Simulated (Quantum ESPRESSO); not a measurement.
# Monolayer T-MgI2: surface electronic structure, part 3 of 6

Aim: the bands that angle-resolved photoemission would see on monolayer T-MgI2, and the vacuum level.

Quantum ESPRESSO 7.5; DFT, PBEsol, plane waves, ultrasoft GBRV pseudopotentials, scalar-relativistic (the session's first sound run).

So far, gap on the k-mesh (eV): step 3 (relaxation) 3.64.

## (4) Self-consistent run

The self-consistent run comes first.

Input file scf.in:

```
&control
  calculation = 'scf'
  prefix = 'pes'
  outdir = './tmp'
  pseudo_dir = './pp'
  tprnfor = .true.
/
&system
  ibrav = 0
  nat = 3
  ntyp = 2
  ecutwfc = 40.0
  ecutrho = 200.0
  occupations = 'smearing'
  nbnd = 20
  smearing = 'fd'
  degauss = 0.00147
/
&electrons
  conv_thr = 1.8e-08
  mixing_beta = 0.3
  electron_maxstep = 120
  mixing_mode = 'local-TF'
/
ATOMIC_SPECIES
I 126.9045 i_pbesol_v1.uspp.F.UPF
Mg 24.3050 mg_pbesol_v1.4.uspp.F.UPF
CELL_PARAMETERS angstrom
 4.139999900 0.000000000 0.000000000
 -2.069999950 3.585343410 0.000000000
 0.000000000 0.000000000 18.439998380
ATOMIC_POSITIONS crystal
I 0.333333330 0.666666670 0.589731250
Mg 0.000000000 0.000000000 0.500000000
I 0.666666670 0.333333330 0.410268750
K_POINTS automatic
6 6 1 0 0 0
```

Launch:

```
OMP_NUM_THREADS=1 mpirun -n 4 pw.x -nk 4 -in scf.in > scf.out
```

Log:

```text
[banner, memory and clock lines left out]
Program PWSCF v.7.5 starts

          URL

     Message from routine setup:
     using ibrav=0 with symmetry is DISCOURAGED, use correct ibrav instead

     G-vector sticks info

     bravais-lattice index     =            0
     lattice parameter (alat)  =       7.8235  a.u.
     unit-cell volume          =    1847.0922 (a.u.)^3
     number of atoms/cell      =            3
     number of atomic types    =            2
     number of electrons       =        24.00
     number of Kohn-Sham states=           20
     kinetic-energy cutoff     =      40.0000  Ry
     charge density cutoff     =     200.0000  Ry
     scf convergence threshold =      1.8E-08
     mixing beta               =       0.3000
     number of iterations used =            8  local-TF  mixing
     Exchange-correlation= SLA  PW   PSX  PSC
                           (   1   4  10   8   0   0   0)

     celldm(1)=   7.823466  celldm(2)=   0.000000  celldm(3)=   0.000000
     celldm(4)=   0.000000  celldm(5)=   0.000000  celldm(6)=   0.000000

     crystal axes: (cart. coord. in units of alat)
               a(1) = (   1.000000   0.000000   0.000000 )
               a(2) = (  -0.500000   0.866025   0.000000 )
               a(3) = (   0.000000   0.000000   4.454106 )

     reciprocal axes: (cart. coord. in units 2 pi/alat)
               b(1) = (  1.000000  0.577351 -0.000000 )
               b(2) = (  0.000000  1.154701  0.000000 )
               b(3) = (  0.000000 -0.000000  0.224512 )

     PseudoPot. # 1 for I  read from file:
     ./pp/i_pbesol_v1.uspp.F.UPF
     Pseudo is Ultrasoft + core correction, Zval =  7.0
     Generated by new atomic code, or converted to UPF format
     Using radial grid of  893 points,  6 beta functions with:
                l(1) =   0
                l(2) =   0
                l(3) =   1
                l(4) =   1
                l(5) =   2
                l(6) =   2
     Q(r) pseudized with  8 coefficients,  rinner =    1.500   1.500   1.500
                                                       1.500   1.500

     PseudoPot. # 2 for Mg read from file:
     ./pp/mg_pbesol_v1.4.uspp.F.UPF
     Pseudo is Ultrasoft, Zval = 10.0
     Generated by new atomic code, or converted to UPF format
     Using radial grid of  821 points,  7 beta functions with:
                l(1) =   0
                l(2) =   0
                l(3) =   0
                l(4) =   1
                l(5) =   1
                l(6) =   2
                l(7) =   2
     Q(r) pseudized with  8 coefficients,  rinner =    1.200   1.200   1.200
                                                       1.200   1.200

     atomic species   valence    mass     pseudopotential
     I                 7.00   126.90450     I ( 1.00)
     Mg               10.00    24.30500     Mg( 1.00)

     12 Sym. Ops., with inversion, found

   Cartesian axes

     site n.     atom                  positions (alat units)
         1        I      tau(   1) = (  -0.0000000   0.5773500   2.6267255  )
         2        Mg     tau(   2) = (   0.0000000   0.0000000   2.2270530  )
         3        I      tau(   3) = (   0.5000000   0.2886750   1.8273805  )

     number of k points=     7  Fermi-Dirac smearing, width (Ry)=  0.0015
                       cart. coord. in units 2pi/alat
        k(    1) = (   0.0000000   0.0000000   0.0000000), wk =   0.0555556
        k(    2) = (   0.0000000   0.1924502   0.0000000), wk =   0.3333333
        k(    3) = (   0.0000000   0.3849004   0.0000000), wk =   0.3333333
        k(    4) = (   0.0000000  -0.5773505   0.0000000), wk =   0.1666667
        k(    5) = (   0.1666667   0.2886753   0.0000000), wk =   0.3333333
        k(    6) = (   0.1666667   0.4811254   0.0000000), wk =   0.6666667
        k(    7) = (   0.3333333   0.5773505   0.0000000), wk =   0.1111111

     Dense  grid:    88387 G-vectors     FFT dimensions: (  36,  36, 160)

     Smooth grid:    63213 G-vectors     FFT dimensions: (  32,  32, 144)

     Check: negative core charge=   -0.000002

     Initial potential from superposition of free atoms

     starting charge      23.6996, renormalised to      24.0000

     negative rho (up, down):  4.363E-04 0.000E+00
     Starting wfcs are   13 randomized atomic wfcs +    7 random wfcs

     per-process dynamical memory:    62.3 Mb

     Self-consistent Calculation

     iteration #  1     ecut=    40.00 Ry     beta= 0.30
     Davidson diagonalization with overlap
     ethr =  1.00E-02,  avg # of iterations =  8.1

     Threshold (ethr) on eigenvalues was too large:
     Diagonalizing with lowered threshold

     Davidson diagonalization with overlap
     ethr =  2.71E-04,  avg # of iterations =  3.4

     negative rho (up, down):  1.105E-04 0.000E+00

     total energy              =    -255.62953697 Ry
     estimated scf accuracy    <       0.06535572 Ry

     iteration #  2     ecut=    40.00 Ry     beta= 0.30
     Davidson diagonalization with overlap
     ethr =  2.72E-04,  avg # of iterations =  1.0

     negative rho (up, down):  3.802E-07 0.000E+00

     total energy              =    -255.60036833 Ry
     estimated scf accuracy    <       0.04579292 Ry

     iteration #  3     ecut=    40.00 Ry     beta= 0.30
     Davidson diagonalization with overlap
     ethr =  1.91E-04,  avg # of iterations =  2.0

     total energy              =    -255.60647403 Ry
     estimated scf accuracy    <       0.00324664 Ry

     iteration #  4     ecut=    40.00 Ry     beta= 0.30
     Davidson diagonalization with overlap
     ethr =  1.35E-05,  avg # of iterations =  5.1

     total energy              =    -255.60663796 Ry
     estimated scf accuracy    <       0.00039556 Ry

     iteration #  5     ecut=    40.00 Ry     beta= 0.30
     Davidson diagonalization with overlap
     ethr =  1.65E-06,  avg # of iterations =  3.4

     negative rho (up, down):  4.896E-08 0.000E+00

     total energy              =    -255.60668722 Ry
     estimated scf accuracy    <       0.00007563 Ry

     iteration #  6     ecut=    40.00 Ry     beta= 0.30
     Davidson diagonalization with overlap
     ethr =  3.15E-07,  avg # of iterations =  2.6

     negative rho (up, down):  7.795E-08 0.000E+00

     total energy              =    -255.60669996 Ry
     estimated scf accuracy    <       0.00000906 Ry

     iteration #  7     ecut=    40.00 Ry     beta= 0.30
     Davidson diagonalization with overlap
     ethr =  3.78E-08,  avg # of iterations =  2.6

     negative rho (up, down):  6.683E-06 0.000E+00

     total energy              =    -255.60670165 Ry
     estimated scf accuracy    <       0.00000246 Ry

     iteration #  8     ecut=    40.00 Ry     beta= 0.30
     Davidson diagonalization with overlap
     ethr =  1.03E-08,  avg # of iterations =  2.7

     negative rho (up, down):  5.200E-05 0.000E+00

     total energy              =    -255.60670151 Ry
     estimated scf accuracy    <       0.00000073 Ry

     iteration #  9     ecut=    40.00 Ry     beta= 0.30
     Davidson diagonalization with overlap
     ethr =  3.03E-09,  avg # of iterations =  1.7

     negative rho (up, down):  1.193E-04 0.000E+00

     total energy              =    -255.60670147 Ry
     estimated scf accuracy    <       0.00000040 Ry

     iteration # 10     ecut=    40.00 Ry     beta= 0.30
     Davidson diagonalization with overlap
     ethr =  1.66E-09,  avg # of iterations =  2.0

     negative rho (up, down):  1.146E-04 0.000E+00

     total energy              =    -255.60670151 Ry
     estimated scf accuracy    <       0.00000008 Ry

     iteration # 11     ecut=    40.00 Ry     beta= 0.30
     Davidson diagonalization with overlap
     ethr =  3.23E-10,  avg # of iterations =  3.4

     negative rho (up, down):  8.650E-05 0.000E+00

     total energy              =    -255.60670153 Ry
     estimated scf accuracy    <       0.00000005 Ry

     iteration # 12     ecut=    40.00 Ry     beta= 0.30
     Davidson diagonalization with overlap
     ethr =  2.00E-10,  avg # of iterations =  2.0

     negative rho (up, down):  8.051E-05 0.000E+00

     End of self-consistent calculation

          k = 0.0000 0.0000 0.0000 (  7841 PWs)   bands (ev):

   -77.6074 -44.5614 -44.5614 -44.5610 -14.8368 -14.2751  -5.9281  -3.5333
    -3.1707  -3.1707  -2.8741  -2.8741   1.2003   1.9460   2.9050   3.1458
     3.8364   3.8364   3.8837   5.2062

          k = 0.0000 0.1925 0.0000 (  7863 PWs)   bands (ev):

   -77.6074 -44.5616 -44.5614 -44.5610 -14.6972 -14.1922  -5.8191  -4.2493
    -3.6802  -3.4728  -3.3886  -2.9599   1.8759   2.5542   3.1737   3.2377
     3.6380   4.2263   4.3041   4.7304

          k = 0.0000 0.3849 0.0000 (  7880 PWs)   bands (ev):

   -77.6074 -44.5622 -44.5616 -44.5609 -14.3689 -14.0345  -6.0117  -5.4400
    -4.4094  -3.9079  -3.4390  -3.2083   1.2048   2.5675   3.1135   4.0549
     4.0746   4.6639   4.8049   5.1369

          k = 0.0000-0.5774 0.0000 (  7926 PWs)   bands (ev):

   -77.6074 -44.5624 -44.5616 -44.5608 -14.1467 -13.9888  -6.4623  -5.8291
    -4.2658  -4.0870  -3.5872  -3.3347   0.7637   2.5433   2.7366   3.7492
     4.6136   5.5157   5.5763   5.9271

          k = 0.1667 0.2887 0.0000 (  7884 PWs)   bands (ev):

   -77.6074 -44.5620 -44.5616 -44.5609 -14.4612 -14.0702  -5.8112  -5.0100
    -4.5844  -3.6964  -3.6060  -3.2822   1.9849   3.1236   3.2672   3.7859
     4.1172   4.3268   4.5097   4.6729

          k = 0.1667 0.4811 0.0000 (  7906 PWs)   bands (ev):

   -77.6074 -44.5623 -44.5618 -44.5608 -14.1623 -13.9763  -6.2129  -5.6052
    -4.7406  -4.3041  -3.7645  -3.4267   1.4787   3.1781   3.5418   3.8187
     4.3556   4.9857   5.6118   5.8418

          k = 0.3333 0.5774 0.0000 (  7932 PWs)   bands (ev):

   -77.6074 -44.5621 -44.5621 -44.5608 -14.0007 -14.0007  -6.0770  -5.3893
    -5.3893  -4.8495  -3.6424  -3.6424   1.6332   3.6080   3.6080   5.0975
     5.2793   5.5037   5.5037   5.7722

     the Fermi energy is    -1.7417 ev

!    total energy              =    -255.60670154 Ry
     estimated scf accuracy    <          1.6E-09 Ry
     smearing contrib. (-TS)   =       0.00000000 Ry
     internal energy E=F+TS    =    -255.60670154 Ry

     The total energy is F=E-TS. E is the sum of the following terms:
     one-electron contribution =    -544.23898125 Ry
     hartree contribution      =     270.65050856 Ry
     xc contribution           =    -112.44965874 Ry
     ewald contribution        =     130.43142990 Ry

     convergence has been achieved in  12 iterations

     negative rho (up, down):  8.051E-05 0.000E+00

     Forces acting on atoms (cartesian axes, Ry/au):

     atom    1 type  1   force =     0.00000000   -0.00000000    0.00191333
     atom    2 type  2   force =     0.00000000    0.00000000    0.00000000
     atom    3 type  1   force =     0.00000000   -0.00000000   -0.00191333

     Total force =     0.002706     Total SCF correction =     0.000014

     XML data file, charge density, pseudopotentials, collected wavefunctions

                                        0.00s GPU  (     104 calls)
```

The job ended after 14 s (4 MPI ranks of Arm Neoverse V2, shared host).

Numbers from this step:

| Property | Result |
| --- | --- |
| free energy | -3477.7063 eV |

## (5) Planar potential and vacuum level

pp.x writes the bare plus Hartree potential and average.x takes its planar mean, whose flat part in the vacuum is the vacuum level.

Input file pp.in:

```
&inputpp
  prefix = 'pes'
  outdir = './tmp'
  filplot = 'v.dat'
  plot_num = 11
/
```

Input file average.in:

```
1
v.dat
1.0
400
3
3.779
```

Launch:

```
OMP_NUM_THREADS=1 pp.x -in pp.in > pp.out
OMP_NUM_THREADS=1 average.x < average.in > average.out
```

Log:

```text
[banner, memory and clock lines left out]
Program POST-PROC v.7.5 starts

          URL

     ./tmp/pes.save/

     IMPORTANT: XC functional enforced from input :
     Exchange-correlation= PBESOL
                           (   1   4  10   8   0   0   0)
     Any further DFT definition will be discarded
     Please, verify this is what you really want

     G-vector sticks info

     Check: negative core charge=   -0.000002

     negative rho (up, down):  8.051E-05 0.000E+00

     Calling punch_plot, plot_num =  11
     Writing data to file  v.dat
     Message from routine chdens:
     namelist plot not found or invalid, exiting
```

Wall time 2 s (1 MPI rank).

This step gave:

```
ionisation potential, upper face                                    : 6.423 eV
upper vacuum level less the lowest empty level (Kohn–Sham affinity) : 2.785 eV
ionisation potential, lower face                                    : 6.423 eV
```

From the valence-band maximum. Planar mean, electrostatic potential against z:

```csv
z (Å),"planar mean, electrostatic potential (eV)"
0,6.42
1,6.42
2,6.42
3,6.42
4,6.42
5,6.40
6,5.92
7,-3.34
8,-7.09
9,-3.20
10,-1.16
11,-10.2
12,4.53
13,6.33
14,6.42
15,6.42
16,6.42
17,6.42
18,6.42
```

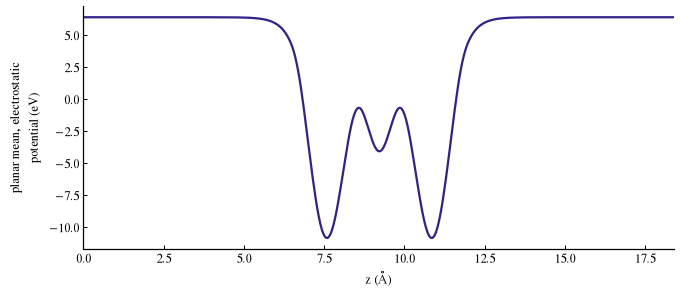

Planar mean, electrostatic potential, plotted against z.

(Continued in part 4 of 6.)

[Logs are printed without paths, hosts, clocks, repeated set-up lines and the standing remarks that a program may print on its own settings, such as how far it seeks lower states.]

[Hosts, paths, dates, database ids (printed as entryN), source tags and the programs' standing remarks are cut or masked in the printed files.]

[Maps of the electrostatic potential energy from the unnamed code leave out the sawtooth potential of an applied field or a dipole correction, so their vacuum need not be flat; work functions include it.]
